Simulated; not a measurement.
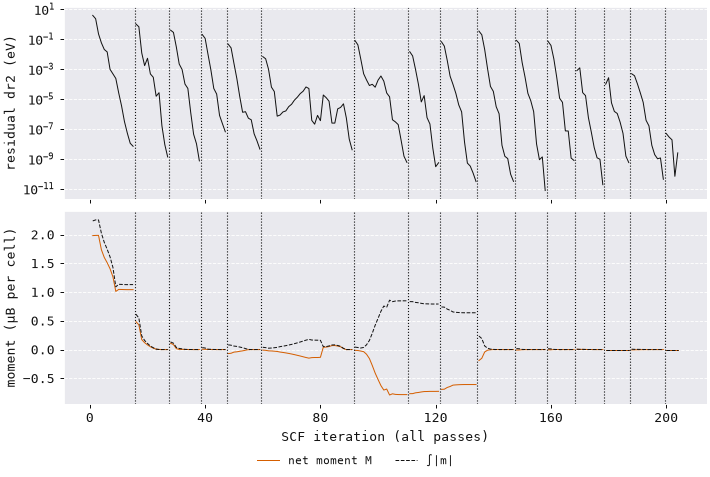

The plot shows the SCF iterations of a calculation: density residual dr2, magnetic moments. Each stretch between dotted lines is the SCF of one geometry step of a relaxation. dr2 is the charge part; the magnetisation has a residual of its own. Passes 14 and 16 re-solve the same geometry on a plane-wave basis chosen afresh for the new cell.

Program: an electronic-structure code.

```
crystal:
  lattice:
    - [2.1294617072, -5.4358966136, 0.0]
    - [2.1294617072, 5.4358966136, 0.0]
    - [0.0, 0.0, 4.1234288032]
  atoms:
    - { symbol: Sc, position: [0.8603340475, 0.1396659525, 0.75] }
    - { symbol: Sc, position: [0.1396659525, 0.8603340475, 0.25] }
    - { symbol: V, position: [0.581020437, 0.418979563, 0.75], spin: 1.27 }
    - { symbol: V, position: [0.418979563, 0.581020437, 0.25], spin: 1.27 }
basis:
  ecutwfc: 420
kpoints:
  mp_grid: { grid: [6, 6, 6] }
hamiltonian:
  xc: pbesol
scf:
  occupations: { method: gaussian, width: 0.1 }
output:
  forces: true
  stress: true
  eigenvalues: true
  populations: true
magnetization:
  spin_polarized: true
relax:
  adjacent_minimum: "off"
  f_tol: 0.05
  max_steps: 60
  cell: { stress_tol: 0.5 }
```

Run as:
```bash
dft run input.yaml --threads 1 --pin off --max-ram 2560MiB --backend cpu --events-out ev --progress --plain --runs-dir out
```

**Was self-consistency reached?**

The run converged; it took 204 iterations in all. There are 16 passes, of 5 to 32 iterations. In pass 6 (steps counted along the axis), the residual falls unevenly and jumps up by a factor of two or more 3 times on the way down, most sharply at step 81 (by a factor of about 50). The state reached needn't be the lowest one. The relaxation met its thresholds.

**How do the moments develop?**

The net moment goes from 2.0 to 0.0 μB per cell, with excursions between −0.8 and 2.0 on the way. ∫|m| ends at 0.0 μB, so the magnetism dies out.

The PBEsol cell relaxation behind this (4 atoms in its input) needed 8.2 min of wall time on one thread of Arm Neoverse V1, with a peak memory of 0.55 GiB. The host was shared, and the program was a development build.
